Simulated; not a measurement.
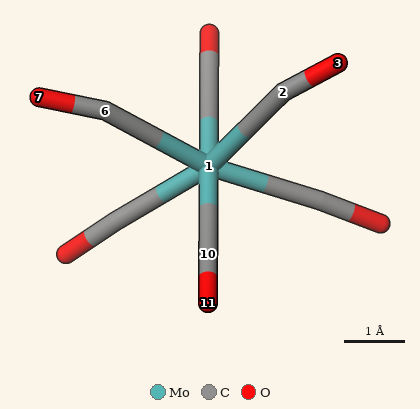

Fig. 1: The input geometry (stick view, seen at a tilt; atoms are numbered from 1 in the order of the input). Sticks mark near contacts.

## Single-point calculation of C6MoO6

- system: C6MoO6 (Mo(CO)6), multiplicity 3
- method: UHF/STO-3G

The geometry comes from this level: PBE-D4/def2-SVP.

The input:
```yaml
crystal:
  periodic: [false, false, false]
  atoms:
    - {symbol: Mo, position_ang: [-0.091435, -0.002352, -0.076596]}
    - {symbol: C, position_ang: [-0.056971, -0.000322, 2.105291]}
    - {symbol: O, position_ang: [-0.397234, -0.009726, 3.214021]}
    - {symbol: C, position_ang: [0.399881, -0.002624, -2.066010]}
    - {symbol: O, position_ang: [0.610532, -0.002975, -3.212106]}
    - {symbol: C, position_ang: [2.112316, 0.019954, -0.027500]}
    - {symbol: O, position_ang: [3.203507, 0.030748, -0.423179]}
    - {symbol: C, position_ang: [-2.087364, -0.009540, 0.378018]}
    - {symbol: O, position_ang: [-3.241425, -0.013386, 0.540477]}
    - {symbol: C, position_ang: [-0.121249, 2.045803, -0.106745]}
    - {symbol: O, position_ang: [-0.144464, 3.203159, -0.130251]}
    - {symbol: C, position_ang: [-0.090833, -2.050424, -0.091488]}
    - {symbol: O, position_ang: [-0.095252, -3.208305, -0.103954]}
basis:
  gaussian: {orbitals: STO-3G, initial_orbitals: start.molden}
magnetization: {spin_polarized: true, initial_magnetization: 2}
hamiltonian: {xc: hf}
scf: {omitted_lower_state_checks: [starts]}
output: {orbitals: {seedname: orbitals}}
```

Command:
```bash
dft run in.yaml --threads 4 --pin off --events-out ev --progress --plain --max-ram 9574MiB
```

What the program printed:
```
Functional definition: HF
  name "HF"
  cite "Fock, Z. Phys. 61, 126 (1930) doi:10.1007/BF01340294"
  parent pbe
  exchange = exact_x
  correlation = 0
these checks for a lower state are left out or cut short: starts
1206 factors; integrals over basis functions are off by at most 2.0e-4 eV
mean field evaluation 1: about -32531.8657 eV, gradient 1.9e3 eV
mean field evaluation 2: about -38052.8069 eV, gradient 2.1e4 eV
mean field evaluation 4: about -78302.8503 eV, gradient 4.5e3 eV
mean field evaluation 8: about -111133.7651 eV, gradient 6.4e3 eV
mean field evaluation 16: about -125144.7248 eV, gradient 5.1e1 eV
mean field evaluation 32: about -125263.2477 eV, gradient 8.6e-6 eV
mean field -125263.24771831 eV, -4603.3394471689 hartree, gradient 8.6e-6 eV, S^2 2.073797; 0 other end points of the search recorded, 0 dependent functions left out
reference -125263.24771831 eV, -4603.3394471689 hartree; 64, 62 occupied and 23, 25 virtual orbitals, 1206 factors
Total energy: -125263.24771831 eV, -4603.3394471689 hartree
Checks for a lower state left out: starts
```

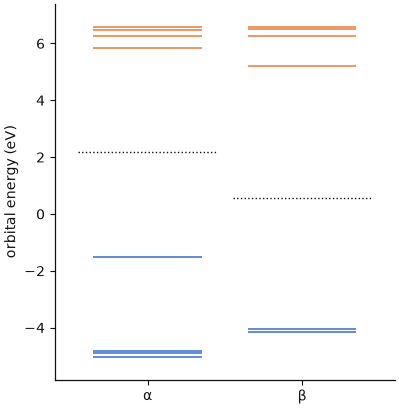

Fig. 2: Orbital energies near the frontier for α and β spins; the dotted line parts filled from empty levels, and levels within 0.02 eV of each other stand side by side. α: highest filled −1.50 eV, lowest empty 5.83 eV, 7.33 eV apart; β: highest filled −4.06 eV, lowest empty 5.21 eV, 9.27 eV apart.

Results in brief:

| quantity | value |
| --- | --- |
| outcome | converged |
| total energy | −125263.2477 eV |
| ⟨S²⟩ | 2.074 |
| SCF solution under orbital rotations | stable |
| HOMO (either spin) | −1.50 eV |
| LUMO (either spin) | 5.21 eV |
| hardware | 4 threads of Arm Neoverse V1, 23 GiB of memory available, shared host |
| wall time | 8.5 s (CPU time 31 s) |
| peak memory | 0.45 GiB |
